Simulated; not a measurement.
# How the geometry moves the gap of P2Ru (Pnnm)

Wanted: the change of the gap of P2Ru (Pnnm) on relaxing cell and ions.

Method: LDA, HSE06 and G0W0, plane waves, PAW.

## Step 1: Starting point

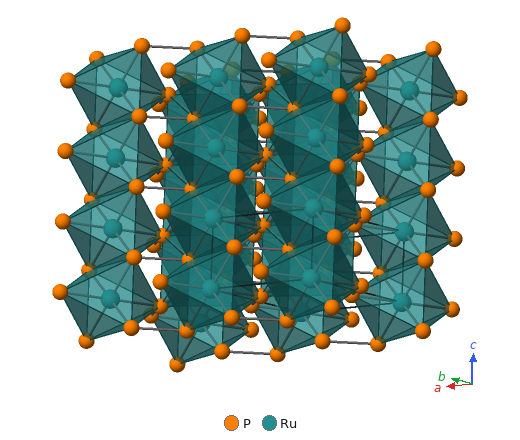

Start, viewed from a free direction; phosphorus orange, ruthenium teal. 2×1×3 cells are drawn. Some periodic images of atoms are drawn too.

The cell and positions come from the Crystallography Open Database and are kept as given unless a step says otherwise.

## Step 2: LDA bands at the given cell

Levels along a band path, at the cheap level, show where the edges lie and whether the meshes to come will hold them.

This step: DFT, LDA, plane waves, PAW; PAW set soft_1.

input.yaml reads:

```yaml
crystal:
  lattice:
    - [5.1169, 0.0, 0.0]
    - [0.0, 5.8915, 0.0]
    - [0.0, 0.0, 2.8709]
  atoms:
    - { symbol: P, position: [0.1617, 0.3727, 0.0] }
    - { symbol: P, position: [0.8383, 0.6273, 0.0] }
    - { symbol: P, position: [0.6617, 0.1273, 0.5] }
    - { symbol: P, position: [0.3383, 0.8727, 0.5] }
    - { symbol: Ru, position: [0.0, 0.0, 0.0] }
    - { symbol: Ru, position: [0.5, 0.5, 0.5] }
kpoints:
  mp_grid: { grid: [4, 4, 8] }
  band_path:
    path:
      - [[0.0, 0.0, 0.0], [0.5, 0.0, 0.0], [0.5, 0.5, 0.0], [0.0, 0.5, 0.0], [0.0, 0.0, 0.0], [0.0, 0.0, 0.5], [0.5, 0.0, 0.5], [0.5, 0.5, 0.5], [0.0, 0.5, 0.5], [0.0, 0.0, 0.5]]
      - [[0.5, 0.0, 0.0], [0.5, 0.0, 0.5]]
      - [[0.0, 0.5, 0.0], [0.0, 0.5, 0.5]]
      - [[0.5, 0.5, 0.0], [0.5, 0.5, 0.5]]
    npoints: 10
hamiltonian:
  xc: lda
  pseudopotentials: { kind: paw, paw: { folder: soft_1 }, xc_functional: pbe }
scf:
  occupations: { method: fermi_dirac, width: 0.02 }
  n_extra_bands: 6
output:
  eigenvalues: true
  forces: true
  stress: true
  write_density: true
  write_potential: true
  elf: true
  volumetric_format: npy
```

On the command line:

```console
dft run input.yaml --threads 2 --pin off --max-ram 92160MiB --backend cuda --events-out ev --progress --plain --runs-dir out --devices 1 --max-vram 13GiB
```

Numbers of over 12 decimals in the logs are rounded to 6 here.

Log:

```text
scf.n_extra_bands = 6 over 26 filled bands (N_el = 52.0): the run solves 32 bands
GPUs: using 1 of 1 available (devices: 1).
Engine: dft, x86_64-unknown-linux-gnu
Pseudopotentials: kind: paw
Pseudopotential: P, paw, valence charge 5, recommended cutoff 420 eV (normal), soft_1/P.paw
Pseudopotential: Ru, paw, valence charge 16, recommended cutoff 420 eV (normal), soft_1/Ru.paw
Functional definition: SPW92
  exchange = slater_x
  correlation = pw_c
device memory: the entry about to start is reckoned to put 2.3 GiB on a device that reports 33.1 GiB free (of which the cap on the GPU budget leaves the run 13.0 GiB)
GPU FFT provider: cuFFT
GPU libraries: cuBLAS 13.8.2, cuFFT 12.4.0, cuSOLVER 12.3.4
Crystal: 6 atoms, lattice volume = 86.547 Å³
Basis set: ecut = 420 eV, 1671 PW (Γ)
Bands: 32, of which v1, the nominal top of the filled ones, is band 26 counted from 1 (25 counted from 0)
Symmetry: 8 space group operations
Space group: Pnnm (ITA 58), of the structure as read, at distance tolerance 4.4e-5 Å
k-points: 45 of 128
Non-local potential: P, projectors of the file, l = 0: 2, l = 1: 2, l = 2: 1
Non-local potential: Ru, projectors of the file, l = 0: 3, l = 1: 2, l = 2: 2, l = 3: 1
PAW form: soft (Blöchl's): semilocal exchange-correlation on the pseudo side does not see the compensation charge
PAW frozen core: P, regenerated for the run's functional, and the local potential with it (the file was generated under x = pbe(κ = 0.804, μ = 0.219515), c = pbe(β = 0.066725))
PAW frozen core: Ru, regenerated for the run's functional, and the local potential with it (the file was generated under x = pbe(κ = 0.804, μ = 0.219515), c = pbe(β = 0.066725))
PAW one-centre angular grid: P, 110 points (default); XC on 64 Gauss nodes
PAW one-centre angular grid: Ru, 590 points (default); XC on 64 Gauss nodes
Initial density: superposition of atomic densities (chi_scale 0.1, normalization cell, long waves kept (reshape's long-wave potential 0.00 eV rms))
Initial wavefunctions: pseudopotential atomic-orbital guess
GPU buffer pool allocated for 28800 grid points (all kernels)
GPU transforms: local potential and band sums: pruned to the plane-wave sphere, on 36×40×20
Functional: x = slater, c = lda
SCF iter   1: F=—  HF=-14426.518167 eV  |F-HF|=—  |Δ(HF+E_count)|=         —  Δρ=9.54e-2  dr2=7.73e0  ethr=3.10e-3  ⟨swp⟩=9.5  Hψ=7904  notcnv=0
preconditioner: auto → Resta (q_TF=auto, 2.506 Å⁻¹)  ε∞=10.2  [insulator: Δε(μ)=0.579 eV  Ē_g=7.907 eV  σ=0.020 eV  W_gap=1.00  n_scr=22 (ndim 8)  ℏωp=23.9 eV  f_vac=0.000  D(μ)=0.00/eV (n_scr^D=0)  ε∞_Penn≈10.2]
SCF iter   2: F=—  HF=-14425.079221 eV  |F-HF|=—  |Δ(HF+E_count)|=    1.44e0  Δρ=4.28e-2  dr2=1.21e0  ethr=3.10e-3  ⟨swp⟩=3.0  Hψ=2996  notcnv=0  defer=42
SCF iter   3: F=—  HF=-14424.779922 eV  |F-HF|=—  |Δ(HF+E_count)|=   2.99e-1  Δρ=8.03e-3  dr2=4.06e-2  ethr=2.32e-3  ⟨swp⟩=2.1  Hψ=2115  notcnv=0  defer=42
SCF iter   4: F=—  HF=-14424.771069 eV  |F-HF|=—  |Δ(HF+E_count)|=   8.85e-3  Δρ=1.08e-3  dr2=1.05e-3  ethr=7.82e-5  ⟨swp⟩=3.0  Hψ=2858  notcnv=0  defer=67
SCF iter   5: F=—  HF=-14424.770954 eV  |F-HF|=—  |Δ(HF+E_count)|=   1.15e-4  Δρ=2.60e-4  dr2=6.34e-5  ethr=2.03e-6  ⟨swp⟩=2.3  Hψ=2474  notcnv=0  defer=67
SCF iter   6: F=—  HF=-14424.770881 eV  |F-HF|=—  |Δ(HF+E_count)|=   7.25e-5  Δρ=5.16e-5  dr2=2.33e-6  ethr=1.22e-7  ⟨swp⟩=2.2  Hψ=2043  notcnv=0  defer=67
SCF iter   7: F=-14424.770881 eV  HF=-14424.770881 eV  |F-HF|=7.52e-9  |Δ(HF+E_count)|=   4.17e-7  Δρ=6.31e-6  dr2=3.35e-8  ethr=1.92e-10  ⟨swp⟩=14.1  Hψ=11568  notcnv=0
SCF 1 converged in 7 iterations: F = -14424.770881 eV  dr2 = 3.35e-8
[...]
device memory: the entry about to start is reckoned to put 1.0 GiB on a device that reports 33.4 GiB free (of which the cap on the GPU budget leaves the run 13.0 GiB)
NSCF: frozen V_eff on 124 k-points
SCF converged after 7 iterations
Free energy (F): -14424.770881 eV
Harris-Foulkes:  -14424.770881 eV  (|F-HF|=7.52e-9)
Internal energy: -14424.770881 eV  (E = F + TS)
E sigma→0 (E₀):  -14424.770881 eV
Entropy (-TS):   -0.000000 eV (-0.000 meV/atom)
Fermi energy:    13.821302 eV
--- Per-component energies (eV) ---
  E_band       = -257.505539
  E_kinetic    = 1208.317969
  E_local      = -4244.242374  (includes V_loc(G=0)·N_el)
  E_nonlocal   = 968.288521
  E_hartree    = 1552.806502
  E_xc         = -633.006749
  E_vxc        = -682.309386  (∫ρ·V_xc dr)
  E_paw        = -8881.712161  (= ΣΔE_a)
  E_vpaw       = -613.168508  (= ΣTr[D̂ρ^β])
  E_aug_tail   = 0.001115  (compensation charges beyond the density's cutoff)
  E_ewald      = -4396.836480
  E_core_change = 1.612775  (= ΣΔE_core)
  E_smearing   = -0.000000  (= −TS)
  E_closure    = 0.000000  (closes the sum)
  Σ components = -14424.770881   (vs F -14424.770881, Δ=0.00e0)
--- Forces (eV/Å), atoms counted from 1 ---
  atom   1  P      0.18706015    -0.10579074    -0.00000000
  atom   2  P     -0.18706015     0.10579074     0.00000000
  atom   3  P      0.18706015     0.10579074    -0.00000000
  atom   4  P     -0.18706015    -0.10579074     0.00000000
  atom   5  Ru     0.00000000     0.00000000     0.00000000
  atom   6  Ru     0.00000000     0.00000000     0.00000000
  max |Σ_I F_I| component: 5.55e-17 eV/Å
--- Stress (GPa, compression-positive) ---
       -5.477767       0.000000       0.000000
        0.000000      -5.761720      -0.000000
        0.000000      -0.000000      -4.218123
  P = ⅓ Tr σ = -5.1525 GPa (-51.525 kbar)
--- Band table (eV; the first three rows and the last of 45) ---
  k-point 0: bands = [... 22 lower, 12.3714, 12.7511, 13.0517, 13.3159, 15.1493, 16.6596, 17.0372, 17.5378, ... 2 higher]
  k-point 1: bands = [... 22 lower, 12.3322, 12.5061, 12.6037, 13.0595, 14.3536, 15.5135, 16.9713, 17.5368, ... 2 higher]
  k-point 2: bands = [... 22 lower, 12.2085, 12.2753, 12.5288, 12.7050, 14.0451, 14.3877, 16.6973, 16.7695, ... 2 higher]
  k-point 44: bands = [... 22 lower, 12.0503, 12.0503, 13.2975, 13.2975, 15.1306, 15.1306, 16.2853, 16.2853, ... 2 higher]
```

Run time: 8.7 s. Hardware: 1 × NVIDIA H100 80GB HBM3 (shared by 6 runs) with 2 threads of AMD EPYC 7R13 (Zen 3), shared host; peak memory 0.99 GiB.

Numbers from this step:

```yaml
pressure: -5.153 GPa
filled_bands: 26
gap: 0.4555 eV
valence_top_at: T
conduction_bottom_at: k = (0.000, 0.000, 0.250)
least_direct_gap: 0.9482 eV
```

The gap is indirect, with the least direct gap 0.49 eV higher. The pressure of -5 GPa says that this functional would shrink the cell; it is kept.

## Step 3: Relaxing cell and ions

Gaps follow bond lengths, so the structure is brought to rest first.

input.yaml, the sections that differ from step 2:

```yaml
kpoints:
  mp_grid: { grid: [4, 4, 8] }
scf:
  occupations: { method: fermi_dirac, width: 0.02 }
relax:
  f_tol: 0.01
  max_steps: 60
  cell: {}
# crystal, hamiltonian: as in step 2
# output: removed
```

Log:

```text
GPUs: using 1 of 1 available (devices: 1).
[...]
GPU FFT provider: cuFFT
GPU libraries: cuBLAS 13.8.2, cuFFT 12.4.0, cuSOLVER 12.3.4
Crystal: 6 atoms, lattice volume = 86.547 Å³
Basis set: ecut = 420 eV, 1671 PW (Γ)
Bands: 32, of which v1, the nominal top of the filled ones, is band 26 counted from 1 (25 counted from 0)
Symmetry: 8 space group operations
[...]
k-points: 45 of 128
[...]
GPU buffer pool allocated for 28800 grid points (all kernels)
[...]
SCF iter   1: F=—  HF=-14426.518167 eV  |F-HF|=—  |Δ(HF+E_count)|=         —  Δρ=9.54e-2  dr2=7.73e0  ethr=3.10e-3  ⟨swp⟩=9.5  Hψ=7904  notcnv=0
[...]
SCF iter   7: F=-14424.770881 eV  HF=-14424.770881 eV  |F-HF|=7.59e-9  |Δ(HF+E_count)|=   4.16e-7  Δρ=6.32e-6  dr2=3.36e-8  ethr=1.92e-10  ⟨swp⟩=3.1  Hψ=6060  notcnv=0
SCF 1 converged in 7 iterations: F = -14424.770881 eV  dr2 = 3.36e-8
[...]
relax step   1: F+E_penalty+E_count = -14424.77088104 eV  Δ(F+E_penalty+E_count) = +0.000e0 eV  max|allowed force component| = 1.871e-1 eV/Å  Δτ_max = 0.0000 Å  P = -5.153 GPa  Ω = 86.547 Å³  (7 SCF iters, dr2 threshold 1.00e-7 eV, accepted)
[...]
relax step   2: F+E_penalty+E_count = -14424.80848833 eV  Δ(F+E_penalty+E_count) = -3.761e-2 eV  max|allowed force component| = 2.066e-2 eV/Å  Δτ_max = 0.0076 Å  P = +0.756 GPa  Ω = 84.169 Å³  energy of the carried Pulay correction = +1.978e-3 eV  (6 SCF iters, dr2 threshold 6.00e-7 eV, accepted)
[...]
relax step   4: F+E_penalty+E_count = -14424.80956870 eV  Δ(F+E_penalty+E_count) = -2.347e-4 eV  max|allowed force component| = 3.126e-3 eV/Å  Δτ_max = 0.0015 Å  P = -0.018 GPa  Ω = 84.520 Å³  energy of the carried Pulay correction = +1.683e-3 eV  (6 SCF iters, dr2 threshold 3.09e-7 eV, accepted)
[...]
relax step   6: F+E_penalty+E_count = -14424.80796242 eV  Δ(F+E_penalty+E_count) = +1.617e-3 eV  max|allowed force component| = 4.908e-4 eV/Å  Δτ_max = 0.0000 Å  P = -0.015 GPa  Ω = 84.513 Å³  stress off target by 2.34e-2 GPa  SCF on the basis re-selected at this cell (its energy is not comparable with the rows above)  (6 SCF iters)
basis re-selected at this cell: Δ(F+E_penalty+E_count) = +1.617e-3 eV, ΔP = -0.014 GPa vs the last step (what re-selecting the basis moved, of the pressure what is left beyond the Pulay correction that the steps carried, after the strain that the cell walked since its last selection, with what the two solves' SCF thresholds leave and, on support functions, any second-order correction that the steps lacked; it is no m [...]
SCF converged after 6 iterations
Free energy (F): -14424.807962 eV
[...]
Internal energy: -14424.807962 eV  (E = F + TS)
E sigma→0 (E₀):  -14424.807962 eV
Entropy (-TS):   -0.000000 eV (-0.000 meV/atom)
Fermi energy:    14.283204 eV
[...]
--- Forces (eV/Å), atoms counted from 1 ---
  atom   1  P      0.00018285     0.00049085    -0.00000000
  atom   2  P     -0.00018285    -0.00049085     0.00000000
  atom   3  P      0.00018285    -0.00049085    -0.00000000
  atom   4  P     -0.00018285     0.00049085     0.00000000
  atom   5  Ru     0.00000000    -0.00000000     0.00000000
  atom   6  Ru    -0.00000000    -0.00000000     0.00000000
  max |Σ_I F_I| component: 3.23e-27 eV/Å
--- Stress (GPa, compression-positive) ---
       -0.012390      -0.000000       0.000000
       -0.000000      -0.007822       0.000000
        0.000000       0.000000      -0.023415
  P = ⅓ Tr σ = -0.0145 GPa (-0.145 kbar)
--- Band table (eV; the first three rows and the last of 45) ---
  k-point 0: bands = [... 22 lower, 12.7546, 13.1884, 13.4459, 13.7232, 15.6486, 17.2303, 17.6195, 18.0144, ... 2 higher]
  k-point 1: bands = [... 22 lower, 12.7092, 12.9391, 12.9822, 13.4624, 14.8310, 16.0542, 17.5473, 18.0175, ... 2 higher]
  k-point 2: bands = [... 22 lower, 12.5716, 12.6881, 12.9246, 13.1282, 14.5081, 14.8927, 17.2576, 17.2601, ... 2 higher]
  k-point 44: bands = [... 22 lower, 12.4154, 12.4154, 13.7660, 13.7660, 15.6245, 15.6245, 16.7608, 16.7608, ... 2 higher]
--- Relaxed structure (5 steps of the walk, 5 accepted, 1 SCFs on fresh bases) ---
  F+E_penalty+E_count = -14424.80796242 eV   max|allowed force component| = 4.908e-4 eV/Å   (the final SCF, on the basis selected at the relaxed cell)
  cell:  # Å, volume = 84.5132 Å³
    - [5.078231, 0, 0]
    - [0, 5.839269, -5.273815891593865e-18]
    - [0, -2.5699054643430065e-18, 2.850056]
  atoms:
    - { symbol: P, position: [0.162800, 0.371822, -1.0003044886812141e-19] }
    - { symbol: P, position: [0.837200, 0.628178, 1.0003044886812151e-19] }
    - { symbol: P, position: [0.662800, 0.128178, 0.500000] }
    - { symbol: P, position: [0.337200, 0.871822, 0.500000] }
    - { symbol: Ru, position: [0, 0, 0] }
    - { symbol: Ru, position: [0.500000, 0.5, 0.500000] }
```

Elapsed: 11 s, on 1 × NVIDIA H100 80GB HBM3 (shared by 6 runs) with 2 threads; peak memory 0.98 GiB.

The steps of the relaxation:

```
step  energy less that of the first step (eV)  largest force component (eV/Å)  pressure (GPa)  volume (Å³)
   1                                   0.0000                          0.1871           -5.15        86.55
   2                                  -0.0376                          0.0207            0.76        84.17
   3                                  -0.0385                          0.0089           -0.01        84.55
   4                                  -0.0387                          0.0031           -0.02        84.52
   5                                  -0.0387                          0.0005            0.00        84.51
  6*                                  -0.0371                          0.0005           -0.01        84.51
```

Relaxation steps marked * repeat the geometry before them on a plane-wave basis chosen anew for their cell, so energy and pressure can jump there.

Forces are held to the 8 operations that the run works with; a distortion that breaks them can't arise in this run.

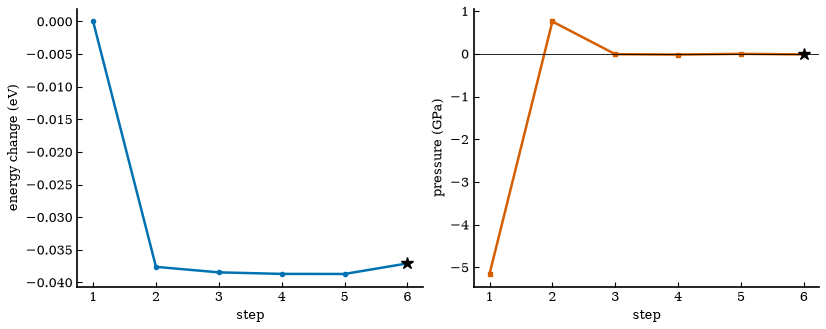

Energy and pressure along the relaxation. Stars mark steps on a basis chosen anew.

```
conventional cell, symmetrised  before  after  change
                         a (Å)   5.117  5.078  -0.8 %
                         b (Å)   5.891  5.839  -0.9 %
                         c (Å)   2.871  2.850  -0.7 %
              volume (Å³/atom)   14.42  14.09  -2.3 %
```

Final coordinates:

```cif
data_structure
_symmetry_space_group_name_H-M 'P 1'
_symmetry_Int_Tables_number 1
_cell_length_a 5.0782
_cell_length_b 5.8393
_cell_length_c 2.8501
_cell_angle_alpha 90.000
_cell_angle_beta 90.000
_cell_angle_gamma 90.000
_cell_volume 84.51
loop_
_atom_site_label
_atom_site_type_symbol
_atom_site_fract_x
_atom_site_fract_y
_atom_site_fract_z
_atom_site_occupancy
P1 P 0.16280 0.37182 0.00000 1
P2 P 0.83720 0.62818 0.00000 1
P3 P 0.66280 0.12818 0.50000 1
P4 P 0.33720 0.87182 0.50000 1
Ru5 Ru 0.00000 0.00000 0.00000 1
Ru6 Ru 0.50000 0.50000 0.50000 1
```

## Step 4: LDA at the relaxed cell

input.yaml reads:

```yaml
crystal:
  lattice:
    - [5.0782313639, 0.0, 0.0]
    - [0.0, 5.8392693235, 0.0]
    - [0.0, 0.0, 2.8500564597]
  atoms:
    - { symbol: P, position: [0.1627995768, 0.3718218996, 0.0] }
    - { symbol: P, position: [0.8372004232, 0.6281781004, 0.0] }
    - { symbol: P, position: [0.6627995768, 0.1281781004, 0.5] }
    - { symbol: P, position: [0.3372004232, 0.8718218996, 0.5] }
    - { symbol: Ru, position: [0.0, 0.0, 0.0] }
    - { symbol: Ru, position: [0.5, 0.5, 0.5] }
kpoints:
  mp_grid: { grid: [4, 4, 8] }
  band_path:
    path:
      - [[0.0, 0.0, 0.0], [0.5, 0.0, 0.0], [0.5, 0.5, 0.0], [0.0, 0.5, 0.0], [0.0, 0.0, 0.0], [0.0, 0.0, 0.5], [0.5, 0.0, 0.5], [0.5, 0.5, 0.5], [0.0, 0.5, 0.5], [0.0, 0.0, 0.5]]
      - [[0.5, 0.0, 0.0], [0.5, 0.0, 0.5]]
      - [[0.0, 0.5, 0.0], [0.0, 0.5, 0.5]]
      - [[0.5, 0.5, 0.0], [0.5, 0.5, 0.5]]
    npoints: 10
hamiltonian:
  xc: lda
  pseudopotentials: { kind: paw, paw: { folder: soft_1 }, xc_functional: pbe }
scf:
  occupations: { method: fermi_dirac, width: 0.02 }
  n_extra_bands: 6
output:
  eigenvalues: true
  forces: true
  stress: true
```

Log:

```text
[...]
GPUs: using 1 of 1 available (devices: 1).
[...]
GPU FFT provider: cuFFT
GPU libraries: cuBLAS 13.8.2, cuFFT 12.4.0, cuSOLVER 12.3.4
Crystal: 6 atoms, lattice volume = 84.513 Å³
Basis set: ecut = 420 eV, 1659 PW (Γ)
Bands: 32, of which v1, the nominal top of the filled ones, is band 26 counted from 1 (25 counted from 0)
Symmetry: 8 space group operations
[...]
k-point 0: bands = [... 22 lower, 12.7546, 13.1884, 13.4459, 13.7232, 15.6486, 17.2303, 17.6195, 18.0144, ... 2 higher]
  k-point 1: bands = [... 22 lower, 12.7092, 12.9391, 12.9821, 13.4623, 14.8310, 16.0542, 17.5473, 18.0175, ... 2 higher]
  k-point 2: bands = [... 22 lower, 12.5715, 12.6881, 12.9246, 13.1282, 14.5081, 14.8927, 17.2576, 17.2601, ... 2 higher]
  k-point 44: bands = [... 22 lower, 12.4153, 12.4153, 13.7660, 13.7660, 15.6245, 15.6245, 16.7608, 16.7608, ... 2 higher]
[key lines of the parts left out:]
SCF converged after 7 iterations
Free energy (F): -14424.807962 eV
Fermi energy:    14.283188 eV
P = ⅓ Tr σ = -0.0146 GPa (-0.146 kbar)
```

Wall time 14 s (1 × NVIDIA H100 80GB HBM3 (shared by 6 runs) with 2 threads); peak memory 0.98 GiB.

Numbers from this step:

```yaml
pressure: -0.01463 GPa
gap: 0.4580 eV
valence_top_at: T
conduction_bottom_at: k = (0.000, 0.000, 0.250)
least_direct_gap: 0.9830 eV
```

The gap is indirect, with the least direct gap 0.53 eV higher.

## Step 5: HSE06 at the relaxed cell

The screened hybrid is the usual rung above semilocal functionals: a quarter of exact exchange, cut off beyond a few ångström.

This step: DFT, HSE06, plane waves, PAW; PAW set soft_1.

input.yaml reads:

```yaml
crystal:
  lattice:
    - [5.0782313639, 0.0, 0.0]
    - [0.0, 5.8392693235, 0.0]
    - [0.0, 0.0, 2.8500564597]
  atoms:
    - { symbol: P, position: [0.1627995768, 0.3718218996, 0.0] }
    - { symbol: P, position: [0.8372004232, 0.6281781004, 0.0] }
    - { symbol: P, position: [0.6627995768, 0.1281781004, 0.5] }
    - { symbol: P, position: [0.3372004232, 0.8718218996, 0.5] }
    - { symbol: Ru, position: [0.0, 0.0, 0.0] }
    - { symbol: Ru, position: [0.5, 0.5, 0.5] }
kpoints:
  mp_grid: { grid: [4, 4, 6] }
  band_path:
    path:
      - [0.0, 0.0, 0.0]
      - [0.5, 0.0, 0.0]
      - [0.5, 0.5, 0.0]
      - [0.0, 0.5, 0.0]
      - [0.0, 0.0, 0.5]
      - [0.5, 0.0, 0.5]
      - [0.5, 0.5, 0.5]
      - [0.0, 0.5, 0.5]
      - [0.0, 0.0, 0.25]
      - [0.0, 0.25, 0.25]
    npoints: 1
hamiltonian:
  xc: hse06
  pseudopotentials: { kind: paw, paw: { folder: soft_1 } }
scf:
  occupations: { method: fixed }
  n_extra_bands: 6
output:
  eigenvalues: true
```

Log:

```text
[...]
GPUs: using 1 of 1 available (devices: 1).
[...]
davidson cushion auto → on  (no smearing: the cushion is to keep the highest requested band from converging to the state above it; pin scf.eigensolver.cushion to override)
[...]
GPU FFT provider: cuFFT
GPU libraries: cuBLAS 13.8.2, cuFFT 12.4.0, cuSOLVER 12.3.4
Crystal: 6 atoms, lattice volume = 84.513 Å³
Basis set: ecut = 420 eV, 1659 PW (Γ)
[...]
Fermi energy:    13.811510 eV
[...]
--- Band table (eV; the first three rows and the last of 36) ---
  k-point 0: bands = [... 22 lower, 12.1497, 12.7918, 12.8475, 13.0549, 16.1181, 17.9193, 18.2864, 18.6938, ... 2 higher]
  k-point 1: bands = [... 22 lower, 12.1581, 12.4041, 12.4460, 12.6761, 14.9698, 16.0501, 18.1393, 18.4701, ... 2 higher]
  k-point 2: bands = [... 22 lower, 11.8020, 12.5338, 12.7109, 12.8739, 15.2260, 15.3336, 17.4786, 17.6306, ... 2 higher]
  k-point 35: bands = [... 22 lower, 11.7947, 11.7947, 13.4552, 13.4552, 16.3246, 16.3246, 17.4673, 17.4673, ... 2 higher]
[key lines of the parts left out:]
Free energy (F): -14790.127878 eV
```

Elapsed: 55 s, on 1 × NVIDIA H100 80GB HBM3 (shared by 6 runs) with 2 threads; peak memory 1.7 GiB.

This step gave:

* gap: 1.085 eV
* valence top at: T
* conduction bottom at: k = (0.000, 0.000, 0.250)
* least direct gap: 1.840 eV

The gap stands +0.63 eV against LDA.

(Continued in part 2 of 2.)

[Paths, hosts, dates, memory and timing lines, banners, echoed tables and standing remarks are left out of the program output.]

[Logs are printed without paths, hosts, clocks, repeated set-up lines and the standing remarks that a program may print on its own settings, such as how far it seeks lower states.]

[Runs of the session that timed out or met a known fault of the program may be left out.]

[Cells called generated may have been cut or substituted from an entry of the Crystallography Open Database or the Materials Project.]

[Hosts, paths, dates, database ids (printed as entryN), source tags and the programs' standing remarks are cut or masked in the printed files.]
